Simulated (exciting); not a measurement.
# Electron–core-hole interaction in the F K spectrum of ZnF2, part 3 of 3

How far do the exchange and direct terms reshape the F K edge of ZnF2?

exciting sodium; X-ray absorption, core-level Bethe-Salpeter equation, exchange and statically screened direct term, Tamm-Dancoff, all-electron LAPW+lo PBEsol.

So far. Step 6 (Exchange alone): Maxima (height): 4.9 eV (0.48), 7.5 eV (0.49), 10.6 eV (0.85), 14.4 eV (0.21) and 20.3 eV (0.23); 2 lower ones aren't listed. The spectrum differs from the independent-particle run by 2 % r.m.s. Step 7 (Direct term alone): Maxima (height): 0.9 eV (1.02), 4.4 eV (0.69), 5.5 eV (0.64), 7.6 eV (0.60) and 21.9 eV (0.18); 2 lower ones aren't listed. Against the singlet run the r.m.s. difference is 2 %.

## Step 9: Coarser mesh

Changed against the first singlet run: k mesh from 3×3×5 to 2×2×3.

input.xml reads:

```
<input>
  <title>ZnF2</title>
  <structure speciespath="." autormt="false" epslat="1.0e-5">
    <crystal>
      <basevect>8.8907834695 0.0000000000 0.0000000000</basevect>
      <basevect>0.0000000000 8.8907834695 0.0000000000</basevect>
      <basevect>0.0000000000 0.0000000000 5.9220237283</basevect>
    </crystal>
    <species speciesfile="Zn.xml" rmt="2.138">
      <atom coord="0.5000000000 0.5000000000 0.5000000000"/>
      <atom coord="0.0000000000 0.0000000000 0.0000000000"/>
    </species>
    <species speciesfile="F.xml" rmt="1.550">
      <atom coord="0.8024000000 0.1976000000 0.5000000000"/>
      <atom coord="0.6976000000 0.6976000000 0.0000000000"/>
      <atom coord="0.1976000000 0.8024000000 0.5000000000"/>
      <atom coord="0.3024000000 0.3024000000 0.0000000000"/>
    </species>
  </structure>
  <groundstate do="skip" xctype="GGA_PBE_SOL" ngridk="3 3 5" rgkmax="7" gmaxvr="14" nempty="8" swidth="0.001" maxscl="100" epsengy="1e-5"/>
  <xs xstype="BSE" ngridk="2 2 3" ngridq="2 2 3" vkloff="0.097 0.273 0.493" rgkmax="7" nempty="29" gqmax="3" lmaxapwwf="5" lmaxemat="2" broad="0.01654" tevout="true">
    <energywindow intv="23.596 25.213" points="439"/>
    <screening screentype="full" nempty="51"/>
    <BSE xas="true" xasspecies="2" xasatom="1" xasedge="K" bsetype="singlet" nstlxas="1 25"/>
    <qpointset>
      <qpoint>0 0 0</qpoint>
    </qpointset>
    <plan>
      <doonly task="xsgeneigvec"/>
      <doonly task="writepmatxs"/>
      <doonly task="scrgeneigvec"/>
      <doonly task="scrwritepmat"/>
      <doonly task="screen"/>
      <doonly task="scrcoulint"/>
      <doonly task="exccoulint"/>
    </plan>
  </xs>
</input>
```

input.xml for the last start (plan only) reads:

```
  <plan>
    <doonly task="bse"/>
  </plan>
```

The run is started by

```console
$ OMP_NUM_THREADS=1 mpirun -n 2 exciting
$ OMP_NUM_THREADS=2 exciting
```

Numbers of over 12 decimals in the logs are rounded to 6 here.

What it wrote:

```text
| EXCITING SODIUM started for task xsgeneigvec ( 301)                          =
One-shot GS runs for BSE calculations
One-shot GS runs for k+qmt/2 grids
Info(xsgeneigvec): Generating eigenvectors for Q-point      1
Info(xsgeneigvec): Generation of eigenvectors finished
| EXCITING SODIUM started for task writepmatxs ( 320)                          =
Info(writepmatxs): Momentum matrix elements finished
| EXCITING SODIUM started for task scrgeneigvec ( 401)                         =
One-shot GS runs for BSE calculations
One-shot GS runs for k+qmt/2 grids
[...]
Info(setup_bse_block): Setting up RR part of hamiltonian
Info(setup_bse_block): Singlet spin state
Info(bse): Diagonalizing RR Hamiltonian (TDA)
Info(bse): Invoking Lapack routine ZHEEVR
       600 eigen solutions found in the interval:
         i1=       1 i2=     600
Info(bse): Writing excition energies and oscillator strengths to text file.
Info(makespectrum_dist): Making spectrum using formula for coupling with time reversed AR basis.
Info(makespectrum_dist): Using formalism for vanishing momentum transfer.
Info(writederived): Writing quantities derived from the macroscopic dielectric function.
Info(bselauncher): Spectrum finished for iqmt=  1
Info(bselauncher): All done for BSE type singlet
```

It took 4 min on 2 MPI ranks of Arm Neoverse V1, shared host.

Wall time by task: xsgeneigvec 9.7 s, writepmatxs 5.3 s, scrgeneigvec 8.8 s, scrwritepmat 4.4 s, screen 56 s, scrcoulint 35 s, exccoulint 2 min, bse 1 s.

These settings are cheaper. Against the singlet run the r.m.s. difference is 12 %. The highest maximum lies at 0.8 eV (0.89), against 0.9 eV (1.00). The first bright state moves from -0.41 to -0.37 eV. The lowest bare transition of this run lies at 1.14 eV, against 0.48. A coarse mesh samples few band energies, and it inflates the long-range part of the attraction.

| E (eV) | first run | this run |
| --- | --- | --- |
| -4.0 | 0.02 | 0.02 |
| -3.0 | 0.03 | 0.04 |
| -2.0 | 0.06 | 0.06 |
| -1.0 | 0.16 | 0.18 |
| 0.0 | 0.63 | 0.59 |
| 1.0 | 0.98 | 0.83 |
| 2.0 | 0.63 | 0.75 |
| 3.0 | 0.45 | 0.41 |
| 4.0 | 0.50 | 0.50 |
| 5.0 | 0.60 | 0.64 |
| 6.0 | 0.61 | 0.47 |
| 7.0 | 0.55 | 0.60 |
| 8.0 | 0.54 | 0.55 |
| 9.0 | 0.32 | 0.34 |
| 10.0 | 0.23 | 0.23 |
| 11.0 | 0.16 | 0.13 |
| 12.0 | 0.11 | 0.08 |
| 13.0 | 0.10 | 0.12 |
| 14.0 | 0.10 | 0.13 |
| 15.0 | 0.12 | 0.10 |
| 16.0 | 0.12 | 0.13 |
| 17.0 | 0.16 | 0.13 |
| 18.0 | 0.14 | 0.19 |
| 19.0 | 0.18 | 0.16 |
| 20.0 | 0.15 | 0.17 |
| 21.0 | 0.16 | 0.12 |
| 22.0 | 0.18 | 0.16 |

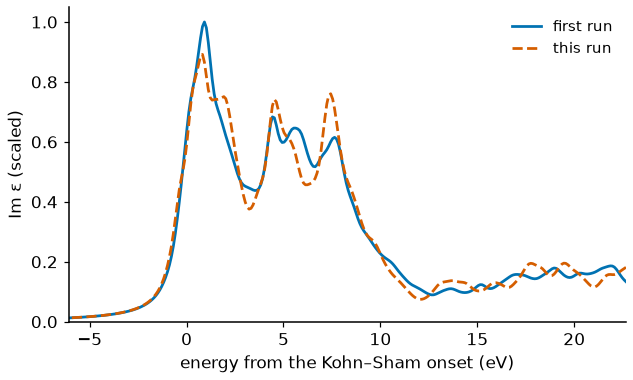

This run beside the first singlet run.

## Step 10: From independent particles to the full kernel

| level | curve passes 0.15 (eV) | highest maximum (eV) | its height |
| --- | --- | --- | --- |
| IP | 2.2 | 10.5 | 0.85 |
| RPA | 2.2 | 10.6 | 0.85 |
| direct only | -1.1 | 0.9 | 1.02 |
| singlet | -1.0 | 0.9 | 1.00 |

| E (eV) | IP | RPA | direct only | singlet |
| --- | --- | --- | --- | --- |
| -4.0 | 0.01 | 0.01 | 0.02 | 0.02 |
| -3.0 | 0.01 | 0.01 | 0.04 | 0.03 |
| -2.0 | 0.01 | 0.01 | 0.06 | 0.06 |
| -1.0 | 0.02 | 0.02 | 0.17 | 0.16 |
| 0.0 | 0.03 | 0.03 | 0.67 | 0.63 |
| 1.0 | 0.06 | 0.06 | 0.99 | 0.98 |
| 2.0 | 0.13 | 0.13 | 0.62 | 0.63 |
| 3.0 | 0.24 | 0.24 | 0.45 | 0.45 |
| 4.0 | 0.38 | 0.37 | 0.51 | 0.50 |
| 5.0 | 0.48 | 0.48 | 0.60 | 0.60 |
| 6.0 | 0.33 | 0.33 | 0.61 | 0.61 |
| 7.0 | 0.42 | 0.41 | 0.55 | 0.55 |
| 8.0 | 0.47 | 0.47 | 0.53 | 0.54 |
| 9.0 | 0.53 | 0.52 | 0.31 | 0.32 |
| 10.0 | 0.77 | 0.77 | 0.22 | 0.23 |
| 11.0 | 0.82 | 0.83 | 0.16 | 0.16 |
| 12.0 | 0.59 | 0.60 | 0.11 | 0.11 |
| 13.0 | 0.33 | 0.34 | 0.10 | 0.10 |
| 14.0 | 0.19 | 0.19 | 0.10 | 0.10 |
| 15.0 | 0.18 | 0.18 | 0.12 | 0.12 |
| 16.0 | 0.15 | 0.15 | 0.12 | 0.12 |
| 17.0 | 0.14 | 0.14 | 0.16 | 0.16 |
| 18.0 | 0.18 | 0.18 | 0.14 | 0.14 |
| 19.0 | 0.18 | 0.18 | 0.18 | 0.18 |
| 20.0 | 0.22 | 0.22 | 0.15 | 0.15 |
| 21.0 | 0.20 | 0.20 | 0.16 | 0.16 |
| 22.0 | 0.22 | 0.22 | 0.18 | 0.18 |

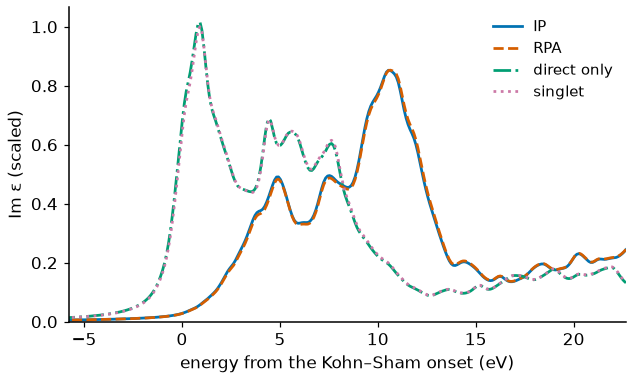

The spectrum at each level.

## Step 11: Results

| Property | Result |
| --- | --- |
| absorber and edge | F K, atom 3 |
| surroundings | nearest neighbours 1 Zn at 2.01 Å and 2 Zn at 2.05 Å (site symmetry m2m) |
| first bright state | -0.41 eV from the Kohn–Sham onset, on this mesh |
| highest maximum | 0.9 eV |
| cost of the BSE run | 20 min on 2 MPI ranks of Arm Neoverse V1, shared host; the last task ran on as many threads |

Is a core exciton bound? Undecided on this mesh: the first bright state (over 5 % of the brightest) lies at -0.41 eV from the Kohn–Sham onset and at -0.89 eV from the lowest bare transition of its own mesh; weaker or dark states reach down to -1.03 eV. Exchange alone changes the independent-particle spectrum by 1.8 % r.m.s. Leaving exchange out of the full kernel changes the spectrum by 2 % r.m.s. With 45 k points the binding energies are rough, and fine structure above the first lines is partly noise of the mesh. The kernel cutoff is low for a compact core orbital, so the effect of exchange is a lower bound. The zero comes from the unshifted 3×3×5 ground-state mesh; it is exact only where the band minimum lies on that mesh. The Kohn–Sham onset, 654 eV, is no photon energy: the scale needs a rigid shift. No quasiparticle correction widens the gap or stretches the bands. Vibrations and energy-dependent lifetimes are left out. The structure is a published determination, not relaxed.

[Banner, clock and machine lines of the logs are left out without a mark of their own.]

[Logs are printed without paths, hosts, clocks, repeated set-up lines and the standing remarks that a program may print on its own settings, such as how far it seeks lower states.]

[Hosts, paths, dates, database ids (printed as entryN), source tags and the programs' standing remarks are cut or masked in the printed files.]
